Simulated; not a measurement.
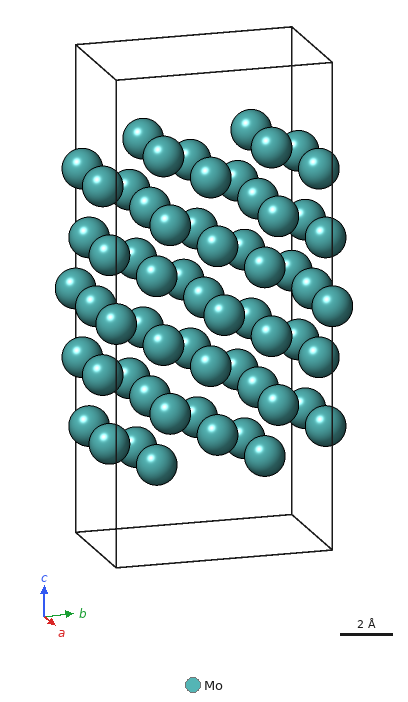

Figure 1. The structure as given in the input (spheres-only view of the 2 × 2 repeat of the cell, with the vacuum cut short, seen slightly off an axis).

Geometry relaxation of Mo (part 1 of 2)

The run: geometry relaxation of Mo (slab, 11 atoms in the cell). Method and program: DFT LDA, scalar-relativistic, plane waves, PAW, no spin polarisation.

The structure derives from an entry of the Crystallography Open Database.

**What the program printed**
```
Engine: dft, x86_64-unknown-linux-gnu
Pseudopotentials: kind: paw
Pseudopotential: Mo, paw, valence charge 14, recommended cutoff 420 eV (normal), Mo.paw
Functional definition: SPW92
  exchange = slater_x
  correlation = pw_c
Crystal: 11 atoms, lattice volume = 328.433 Å³
Basis set: ecut = 420 eV, 6499 PW (Γ)
Bands: 93, of which v1, the nominal top of the filled ones, is band 77 counted from 1 (76 counted from 0)
Symmetry: 2 space group operations
k-points: 35 of 104 (time reversal used)
Non-local potential: Mo, projectors of the file, l = 0: 3, l = 1: 2, l = 2: 2, l = 3: 1
PAW form: soft (Blöchl's): semilocal exchange-correlation on the pseudo side does not see the compensation charge
PAW frozen core: Mo, regenerated for the run's functional, and the local potential with it (the file was generated under x = pbe(κ = 0.804, μ = 0.2195149727645171), c = pbe(β = 0.06672455060314922))
PAW one-centre angular grid: Mo, 590 points (default); XC on 64 Gauss nodes
Initial density: superposition of atomic densities (neutral atoms: chi_scale 0, normalization atom), corrected by the library's trained network
Initial wavefunctions: pseudopotential atomic-orbital guess
Functional: x = slater, c = lda
SCF iter   1: F=—  HF=-53266.062521 eV  |F-HF|=—  |Δ(HF+E_count)|=         —  Δρ=6.87e-3  dr2=9.55e-1  ethr=1.77e-3  p=0.000 e·Å  D=3.84e-13 V/Å  ΔV_dip=-0.00 eV  dr2_dipole=8.14e-10  V_vac-E_F(+/−)=4.14/4.14 eV  ⟨swp⟩=8.8  Hψ=15617  notcnv=0
efield: sawtooth ramp at fractional position 0.9500 (placed from the atoms, in the widest stretch of the axis that holds none; the zero of the levels goes with the place), width 0.1000; the density the first Hamiltonian is built on has a dipole p = 0.000 e·Å; the dipole correction subtracts the counter field D = 3.84e-13 V/Å, which shifts the + side's vacuum level by -0.00 eV against the − side's; the planar-averaged density in the ramp window peaks in size at 5.7e-5 e/Å³
preconditioner: auto → LDOS  [metal: Δε(μ)=0.036 eV  Ē_g=4.078 eV  σ=0.100 eV  W_gap=0.20  n_scr=64 (ndim 8)  ℏωp=16.6 eV  f_vac=0.432  D(μ)=7.48/eV (n_scr^D=42)  β→1.0]
SCF iter   2: F=—  HF=-53266.041578 eV  |F-HF|=—  |Δ(HF+E_count)|=   2.09e-2  Δρ=2.64e-3  dr2=6.60e-2  ethr=6.20e-4  p=-0.000 e·Å  D=-6.88e-7 V/Å  ΔV_dip=0.00 eV  dr2_dipole=1.71e-9  V_vac-E_F(+/−)=4.31/4.31 eV  ⟨swp⟩=1.1  Hψ=3749  notcnv=0  defer=7
SCF iter   3: F=—  HF=-53266.036187 eV  |F-HF|=—  |Δ(HF+E_count)|=   5.39e-3  Δρ=1.23e-3  dr2=1.64e-2  ethr=4.28e-5  p=-0.000 e·Å  D=-1.03e-6 V/Å  ΔV_dip=0.00 eV  dr2_dipole=1.98e-10  V_vac-E_F(+/−)=4.31/4.31 eV  ⟨swp⟩=2.8  Hψ=4596  notcnv=0  defer=7
SCF iter   4: F=—  HF=-53266.034597 eV  |F-HF|=—  |Δ(HF+E_count)|=   1.59e-3  Δρ=1.64e-4  dr2=3.53e-4  ethr=1.06e-5  p=-0.000 e·Å  D=-5.22e-7 V/Å  ΔV_dip=0.00 eV  dr2_dipole=1.54e-9  V_vac-E_F(+/−)=4.32/4.32 eV  ⟨swp⟩=2.5  Hψ=4264  notcnv=0  defer=7
SCF iter   5: F=—  HF=-53266.034817 eV  |F-HF|=—  |Δ(HF+E_count)|=   2.19e-4  Δρ=7.73e-5  dr2=7.33e-5  ethr=2.29e-7  p=-0.000 e·Å  D=-2.47e-7 V/Å  ΔV_dip=0.00 eV  dr2_dipole=1.96e-10  V_vac-E_F(+/−)=4.34/4.34 eV  ⟨swp⟩=2.8  Hψ=4932  notcnv=0  defer=1
SCF iter   6: F=—  HF=-53266.034813 eV  |F-HF|=—  |Δ(HF+E_count)|=   3.54e-6  Δρ=3.07e-5  dr2=1.40e-5  ethr=4.76e-8  p=-0.000 e·Å  D=-6.71e-8 V/Å  ΔV_dip=0.00 eV  dr2_dipole=4.90e-11  V_vac-E_F(+/−)=4.35/4.35 eV  ⟨swp⟩=2.3  Hψ=4086  notcnv=0  defer=1
SCF iter   7: F=-53266.034812 eV  HF=-53266.034812 eV  |F-HF|=1.77e-7  |Δ(HF+E_count)|=   1.06e-6  Δρ=9.22e-6  dr2=5.85e-7  ethr=6.49e-9  p=-0.000 e·Å  D=-7.06e-9 V/Å  ΔV_dip=0.00 eV  dr2_dipole=1.91e-11  V_vac-E_F(+/−)=4.35/4.35 eV  ⟨swp⟩=22.6  Hψ=32192  notcnv=0
SCF 1 converged in 7 iterations: F = -53266.034812 eV  dr2 = 5.85e-7
  greatest PAW one-centre occupation: 0.999 electrons in one spin orbital (limit 2), on the Mo atom at site 2 (counted from 0), in its partial waves of l = 0
relax step   1: F+E_penalty+E_count = -53266.03481190 eV  Δ(F+E_penalty+E_count) = +0.000e0 eV  max|allowed force component| = 1.848e0 eV/Å  Δτ_max = 0.0000 Å  (7 SCF iters, dr2 threshold 1.00e-5 eV, accepted)
Initial density: handed on by an earlier stage of this run
Initial wavefunctions: those handed on with the density
iter 1 solved again at ethr=8.08e-4 eV; its pass at ethr=3.10e-3 eV (dr2=1.24e0 eV) is discarded
SCF iter   1: F=—  HF=-53266.566192 eV  |F-HF|=—  |Δ(HF+E_count)|=         —  Δρ=1.46e-2  dr2=1.42e0  ethr=8.08e-4  p=-0.000 e·Å  D=-7.06e-9 V/Å  ΔV_dip=0.00 eV  dr2_dipole=2.77e-14  V_vac-E_F(+/−)=4.39/4.39 eV  ⟨swp⟩=1.9  Hψ=11438  notcnv=0  defer=233
efield: sawtooth ramp at fractional position 0.9500 (handed on by an earlier solve), width 0.1000; the density the first Hamiltonian is built on has a dipole p = -0.000 e·Å; the dipole correction subtracts the counter field D = -7.06e-9 V/Å, which shifts the + side's vacuum level by +0.00 eV against the − side's; the planar-averaged density in the ramp window peaks in size at 4.8e-6 e/Å³
eigensolver tolerance schedule calibrated: the retry pair's looser diagonalisation under-reported the residual by θ = 0.12 (0.21/decade); ethr = c·dr2/N_el runs at the constant in force after the calibration composes with the one it found (an armed cap, an earlier calibration), c = 2.3e-2
preconditioner: auto → LDOS  [metal: Δε(μ)=0.012 eV  Ē_g=4.205 eV  σ=0.100 eV  W_gap=0.06  n_scr=64 (ndim 8)  ℏωp=16.6 eV  f_vac=0.442  D(μ)=7.57/eV (n_scr^D=44)  β→1.0]
SCF iter   2: F=—  HF=-53266.493512 eV  |F-HF|=—  |Δ(HF+E_count)|=   7.27e-2  Δρ=6.87e-3  dr2=4.77e-1  ethr=2.13e-4  p=0.000 e·Å  D=4.35e-7 V/Å  ΔV_dip=-0.00 eV  dr2_dipole=9.89e-11  V_vac-E_F(+/−)=4.34/4.34 eV  ⟨swp⟩=3.1  Hψ=6945  notcnv=0  defer=233
SCF iter   3: F=—  HF=-53266.434284 eV  |F-HF|=—  |Δ(HF+E_count)|=   5.92e-2  Δρ=2.13e-3  dr2=4.35e-2  ethr=7.17e-5  p=-0.000 e·Å  D=-2.35e-7 V/Å  ΔV_dip=0.00 eV  dr2_dipole=3.29e-11  V_vac-E_F(+/−)=4.41/4.41 eV  ⟨swp⟩=2.7  Hψ=6040  notcnv=0  defer=237
SCF iter   4: F=—  HF=-53266.427728 eV  |F-HF|=—  |Δ(HF+E_count)|=   6.56e-3  Δρ=3.96e-4  dr2=6.40e-4  ethr=6.54e-6  p=-0.000 e·Å  D=-5.86e-8 V/Å  ΔV_dip=0.00 eV  dr2_dipole=9.20e-13  V_vac-E_F(+/−)=4.41/4.41 eV  ⟨swp⟩=3.0  Hψ=6879  notcnv=0  defer=256
SCF iter   5: F=—  HF=-53266.427739 eV  |F-HF|=—  |Δ(HF+E_count)|=   1.05e-5  Δρ=1.24e-4  dr2=5.81e-5  ethr=1.50e-8  p=-0.000 e·Å  D=-9.54e-8 V/Å  ΔV_dip=0.00 eV  dr2_dipole=2.28e-12  V_vac-E_F(+/−)=4.41/4.41 eV  ⟨swp⟩=22.1  Hψ=38662  notcnv=0
SCF iter   6: F=-53266.427760 eV  HF=-53266.427768 eV  |F-HF|=8.50e-6  |Δ(HF+E_count)|=   2.97e-5  Δρ=5.03e-5  dr2=1.78e-5  ethr=8.74e-9  p=-0.000 e·Å  D=-3.57e-8 V/Å  ΔV_dip=0.00 eV  dr2_dipole=1.85e-14  V_vac-E_F(+/−)=4.41/4.41 eV  ⟨swp⟩=16.6  Hψ=35389  notcnv=0
SCF 2 converged in 6 iterations: F = -53266.427760 eV  dr2 = 1.78e-5
  greatest PAW one-centre occupation: 0.999 electrons in one spin orbital (limit 2), on the Mo atom at site 0 (counted from 0), in its partial waves of l = 0
relax step   2: F+E_penalty+E_count = -53266.42775982 eV  Δ(F+E_penalty+E_count) = -3.929e-1 eV  max|allowed force component| = 6.082e-1 eV/Å  Δτ_max = 0.1949 Å  (6 SCF iters, dr2 threshold 1.00e-4 eV, accepted)
SCF iter   1: F=—  HF=-53266.544255 eV  |F-HF|=—  |Δ(HF+E_count)|=         —  Δρ=8.87e-3  dr2=1.62e0  ethr=2.70e-3  p=-0.000 e·Å  D=-3.57e-8 V/Å  ΔV_dip=0.00 eV  dr2_dipole=7.40e-11  V_vac-E_F(+/−)=4.40/4.40 eV  ⟨swp⟩=3.7  Hψ=6072  notcnv=0  defer=248
efield: sawtooth ramp at fractional position 0.9500 (handed on by an earlier solve), width 0.1000; the density the first Hamiltonian is built on has a dipole p = -0.000 e·Å; the dipole correction subtracts the counter field D = -3.57e-8 V/Å, which shifts the + side's vacuum level by +0.00 eV against the − side's; the planar-averaged density in the ramp window peaks in size at 2.9e-6 e/Å³
preconditioner: auto → LDOS  [metal: Δε(μ)=0.027 eV  Ē_g=4.232 eV  σ=0.100 eV  W_gap=0.15  n_scr=64 (ndim 8)  ℏωp=16.6 eV  f_vac=0.444  D(μ)=7.54/eV (n_scr^D=42)  β→1.0]
SCF iter   2: F=—  HF=-53266.491105 eV  |F-HF|=—  |Δ(HF+E_count)|=   5.32e-2  Δρ=2.60e-3  dr2=3.40e-2  ethr=1.05e-3  p=0.000 e·Å  D=3.71e-8 V/Å  ΔV_dip=-0.00 eV  dr2_dipole=1.35e-10  V_vac-E_F(+/−)=4.36/4.36 eV  ⟨swp⟩=2.2  Hψ=3999  notcnv=0  defer=265
SCF iter   3: F=—  HF=-53266.482232 eV  |F-HF|=—  |Δ(HF+E_count)|=   8.87e-3  Δρ=1.29e-3  dr2=9.90e-3  ethr=2.21e-5  p=-0.000 e·Å  D=-3.12e-7 V/Å  ΔV_dip=0.00 eV  dr2_dipole=3.95e-12  V_vac-E_F(+/−)=4.37/4.37 eV  ⟨swp⟩=3.0  Hψ=6342  notcnv=0  defer=267
SCF iter   4: F=—  HF=-53266.480490 eV  |F-HF|=—  |Δ(HF+E_count)|=   1.74e-3  Δρ=1.29e-4  dr2=1.03e-4  ethr=6.43e-6  p=-0.000 e·Å  D=-1.16e-7 V/Å  ΔV_dip=0.00 eV  dr2_dipole=2.88e-13  V_vac-E_F(+/−)=4.37/4.37 eV  ⟨swp⟩=2.7  Hψ=6092  notcnv=0  defer=250
SCF iter   5: F=-53266.480472 eV  HF=-53266.480481 eV  |F-HF|=8.77e-6  |Δ(HF+E_count)|=   8.77e-6  Δρ=5.08e-5  dr2=1.67e-5  ethr=1.50e-8  p=-0.000 e·Å  D=-5.87e-8 V/Å  ΔV_dip=0.00 eV  dr2_dipole=3.21e-13  V_vac-E_F(+/−)=4.38/4.38 eV  ⟨swp⟩=21.4  Hψ=37357  notcnv=0
SCF 3 converged in 5 iterations: F = -53266.480472 eV  dr2 = 1.67e-5
  greatest PAW one-centre occupation: 0.999 electrons in one spin orbital (limit 2), on the Mo atom at site 10 (counted from 0), in its partial waves of l = 0
relax step   3: F+E_penalty+E_count = -53266.48047199 eV  Δ(F+E_penalty+E_count) = -5.271e-2 eV  max|allowed force component| = 1.276e-1 eV/Å  Δτ_max = 0.0790 Å  (5 SCF iters, dr2 threshold 2.31e-5 eV, accepted)
SCF iter   1: F=—  HF=-53266.495473 eV  |F-HF|=—  |Δ(HF+E_count)|=         —  Δρ=3.64e-3  dr2=1.30e-1  ethr=2.20e-3  p=-0.000 e·Å  D=-5.87e-8 V/Å  ΔV_dip=0.00 eV  dr2_dipole=6.80e-13  V_vac-E_F(+/−)=4.38/4.38 eV  ⟨swp⟩=2.0  Hψ=4444  notcnv=0  defer=257
efield: sawtooth ramp at fractional position 0.9500 (handed on by an earlier solve), width 0.1000; the density the first Hamiltonian is built on has a dipole p = -0.000 e·Å; the dipole correction subtracts the counter field D = -5.87e-8 V/Å, which shifts the + side's vacuum level by +0.00 eV against the − side's; the planar-averaged density in the ramp window peaks in size at 2.9e-6 e/Å³
preconditioner: auto → LDOS  [metal: Δε(μ)=0.027 eV  Ē_g=4.211 eV  σ=0.100 eV  W_gap=0.15  n_scr=64 (ndim 8)  ℏωp=16.6 eV  f_vac=0.442  D(μ)=7.05/eV (n_scr^D=38)  β→1.0]
SCF iter   2: F=—  HF=-53266.490216 eV  |F-HF|=—  |Δ(HF+E_count)|=   5.26e-3  Δρ=1.19e-3  dr2=6.92e-3  ethr=8.42e-5  p=0.000 e·Å  D=1.95e-7 V/Å  ΔV_dip=-0.00 eV  dr2_dipole=1.11e-11  V_vac-E_F(+/−)=4.39/4.39 eV  ⟨swp⟩=2.1  Hψ=4615  notcnv=0  defer=267
SCF iter   3: F=—  HF=-53266.488823 eV  |F-HF|=—  |Δ(HF+E_count)|=   1.39e-3  Δρ=5.69e-4  dr2=2.00e-3  ethr=4.49e-6  p=-0.000 e·Å  D=-1.50e-8 V/Å  ΔV_dip=0.00 eV  dr2_dipole=3.93e-12  V_vac-E_F(+/−)=4.38/4.38 eV  ⟨swp⟩=3.0  Hψ=5971  notcnv=0  defer=267
SCF iter   4: F=—  HF=-53266.488455 eV  |F-HF|=—  |Δ(HF+E_count)|=   3.68e-4  Δρ=9.36e-5  dr2=2.98e-5  ethr=1.30e-6  p=0.000 e·Å  D=4.28e-8 V/Å  ΔV_dip=-0.00 eV  dr2_dipole=7.21e-13  V_vac-E_F(+/−)=4.38/4.38 eV  ⟨swp⟩=2.9  Hψ=5403  notcnv=0  defer=267
SCF iter   5: F=—  HF=-53266.488720 eV  |F-HF|=—  |Δ(HF+E_count)|=   2.65e-4  Δρ=2.30e-5  dr2=1.95e-6  ethr=1.93e-8  p=0.000 e·Å  D=3.18e-8 V/Å  ΔV_dip=-0.00 eV  dr2_dipole=1.27e-12  V_vac-E_F(+/−)=4.38/4.38 eV  ⟨swp⟩=2.7  Hψ=6078  notcnv=0  defer=267
SCF iter   6: F=-53266.488722 eV  HF=-53266.488722 eV  |F-HF|=7.56e-9  |Δ(HF+E_count)|=   1.40e-6  Δρ=6.97e-6  dr2=2.43e-7  ethr=6.61e-10  p=0.000 e·Å  D=2.59e-8 V/Å  ΔV_dip=-0.00 eV  dr2_dipole=1.28e-13  V_vac-E_F(+/−)=4.38/4.38 eV  ⟨swp⟩=20.5  Hψ=31599  notcnv=0
SCF 4 converged in 6 iterations: F = -53266.488722 eV  dr2 = 2.43e-7
relax step   4: F+E_penalty+E_count = -53266.48872185 eV  Δ(F+E_penalty+E_count) = -8.250e-3 eV  max|allowed force component| = 2.748e-2 eV/Å  Δτ_max = 0.0329 Å  (6 SCF iters, dr2 threshold 1.02e-6 eV, accepted)
SCF iter   1: F=—  HF=-53266.489164 eV  |F-HF|=—  |Δ(HF+E_count)|=         —  Δρ=8.64e-4  dr2=3.66e-3  ethr=4.97e-5  p=0.000 e·Å  D=2.59e-8 V/Å  ΔV_dip=-0.00 eV  dr2_dipole=4.41e-12  V_vac-E_F(+/−)=4.38/4.38 eV  ⟨swp⟩=2.0  Hψ=4993  notcnv=0  defer=27
efield: sawtooth ramp at fractional position 0.9500 (handed on by an earlier solve), width 0.1000; the density the first Hamiltonian is built on has a dipole p = 0.000 e·Å; the dipole correction subtracts the counter field D = 2.59e-8 V/Å, which shifts the + side's vacuum level by -0.00 eV against the − side's; the planar-averaged density in the ramp window peaks in size at 3.0e-6 e/Å³
preconditioner: auto → LDOS  [metal: Δε(μ)=0.004 eV  Ē_g=4.207 eV  σ=0.100 eV  W_gap=0.02  n_scr=64 (ndim 8)  ℏωp=16.6 eV  f_vac=0.442  D(μ)=7.10/eV (n_scr^D=42)  β→1.0]
SCF iter   2: F=—  HF=-53266.488788 eV  |F-HF|=—  |Δ(HF+E_count)|=   3.76e-4  Δρ=3.48e-4  dr2=7.90e-4  ethr=2.38e-6  p=-0.000 e·Å  D=-8.80e-8 V/Å  ΔV_dip=0.00 eV  dr2_dipole=1.69e-12  V_vac-E_F(+/−)=4.39/4.39 eV  ⟨swp⟩=2.1  Hψ=5128  notcnv=0  defer=30
SCF iter   3: F=—  HF=-53266.488673 eV  |F-HF|=—  |Δ(HF+E_count)|=   1.15e-4  Δρ=1.23e-4  dr2=1.48e-4  ethr=5.13e-7  p=-0.000 e·Å  D=-2.35e-8 V/Å  ΔV_dip=0.00 eV  dr2_dipole=1.61e-14  V_vac-E_F(+/−)=4.39/4.39 eV  ⟨swp⟩=2.6  Hψ=5323  notcnv=0  defer=30
SCF iter   4: F=—  HF=-53266.488655 eV  |F-HF|=—  |Δ(HF+E_count)|=   1.81e-5  Δρ=3.13e-5  dr2=3.76e-6  ethr=9.60e-8  p=-0.000 e·Å  D=-3.34e-8 V/Å  ΔV_dip=0.00 eV  dr2_dipole=2.34e-13  V_vac-E_F(+/−)=4.39/4.39 eV  ⟨swp⟩=3.3  Hψ=5307  notcnv=0  defer=30
SCF iter   5: F=—  HF=-53266.488925 eV  |F-HF|=—  |Δ(HF+E_count)|=   2.70e-4  Δρ=7.19e-6  dr2=1.48e-7  ethr=2.44e-9  p=-0.000 e·Å  D=-2.56e-8 V/Å  ΔV_dip=0.00 eV  dr2_dipole=9.65e-12  V_vac-E_F(+/−)=4.39/4.39 eV  ⟨swp⟩=2.6  Hψ=5750  notcnv=0  defer=30
SCF iter   6: F=-53266.488925 eV  HF=-53266.488925 eV  |F-HF|=3.84e-8  |Δ(HF+E_count)|=   1.35e-7  Δρ=2.79e-6  dr2=6.04e-8  ethr=6.49e-11  p=-0.000 e·Å  D=-2.32e-8 V/Å  ΔV_dip=0.00 eV  dr2_dipole=1.66e-12  V_vac-E_F(+/−)=4.39/4.39 eV  ⟨swp⟩=17.7  Hψ=28503  notcnv=0
SCF 5 converged in 6 iterations: F = -53266.488925 eV  dr2 = 6.04e-8
relax step   5: F+E_penalty+E_count = -53266.48892523 eV  Δ(F+E_penalty+E_count) = -2.034e-4 eV  max|allowed force component| = 1.781e-2 eV/Å  Δτ_max = 0.0093 Å  (6 SCF iters, accepted)
```

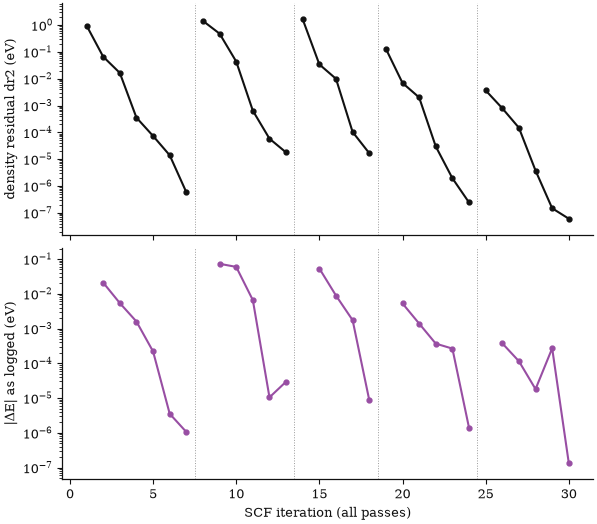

Figure 2. Convergence of the self-consistent field: density residual dr2 and size of the energy change against the SCF iteration. The dotted lines part the SCF passes of the relaxation: geometry steps, rejected trials and re-solves on a re-selected basis. The 5 passes take 5 to 7 iterations each, 30 in all.

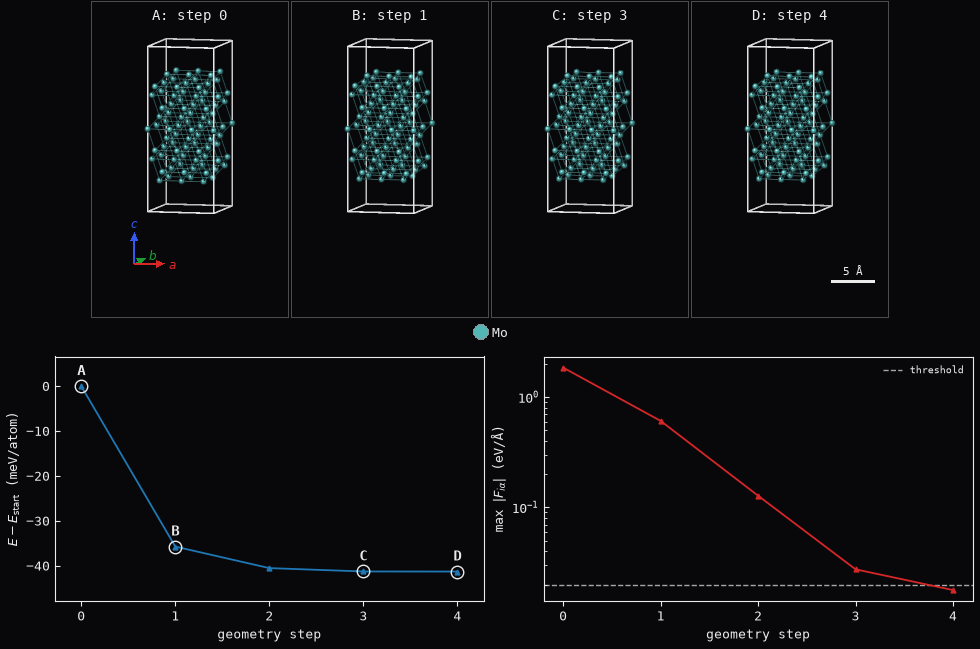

Figure 3. Frames of the relaxation (ball-and-stick view of the 3 × 2 repeat of the cell, with the vacuum cut short, seen slightly off an axis) above the curves, on which the letters mark them (the first geometry is step 0 here and step 1 in the log).

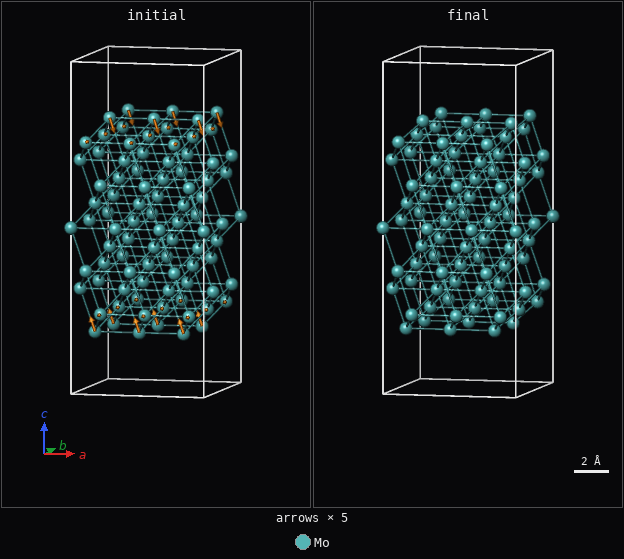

Figure 4. Before (left) and after (right) the relaxation, at one scale (ball-and-stick view of the 3 × 2 repeat of the cell, with the vacuum cut short, seen slightly off an axis). The orange arrows give the displacements, magnified 5 times. After 4 geometry steps the energy has fallen by 41.3 meV per atom. Largest force component: 1.8 eV/Å at the start, 0.018 eV/Å at the end. The largest moves, 0.20 Å, are those of Mo1 and Mo11. The cell doesn't change. Among the contacts that change: Mo1–Mo3 2.694 → 2.480 Å, Mo10–Mo11 2.694 → 2.605 Å, Mo5–Mo7 2.694 → 2.655 Å, Mo2–Mo3 2.694 → 2.727 Å. Among the angles that change: Mo2–Mo1–Mo2 109.5° → 115.3°, Mo2–Mo1–Mo3 70.5° → 74.5°. (Atoms are counted from 1 in the order of the input.)

Time and hardware: the LDA relaxation behind this (11 atoms in its input) needed 2.6 min on 2 threads of Intel Xeon 6975P-C (Granite Rapids), with a peak memory of 1.1 GiB. The command was `dft run input.yaml --threads 2 --pin off --max-ram 5120MiB --backend cpu --events-out ev --progress --plain --runs-dir out`. The host was shared with other jobs. The program was a development build.
